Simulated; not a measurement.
# CaV₂O₄: which moments are parallel?

CaV₂O₄ in the monoclinic space group P2₁. Collinear spins, PBEsol+U. Red arrows stand for moments up, blue ones for moments down; the arrows' direction in space is only a way to draw them. Other atoms are drawn small. Thin lines mark a cell that repeats in the calculation.

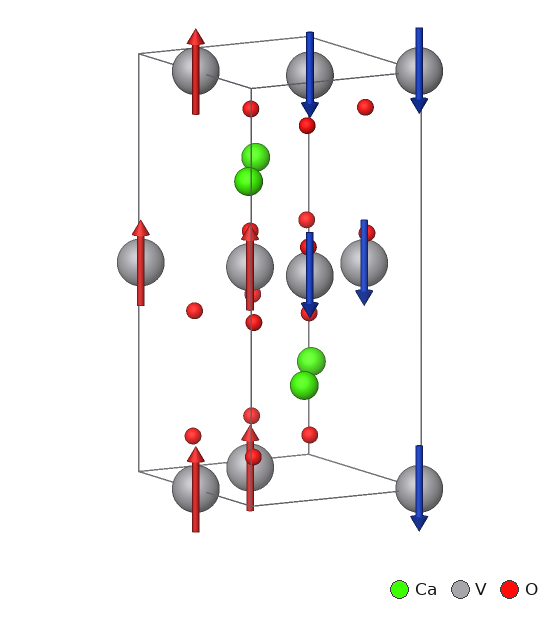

The V atoms carry 1.47 μB each, as the program attributes them to the atoms. Counted once each, as many moments point up as down, so the order is antiferromagnetic; the picture shows some atoms more than once. Whether this order is the lowest in energy takes runs of other orders to tell.

Measured cost: 16 s on 1 × NVIDIA GB200 with 32 threads of Arm Neoverse V2, shared host (SCF, PBEsol+U, spin-polarised, CaV2O4, 28 atoms, k-mesh 6×4×6, cutoff 420 eV).
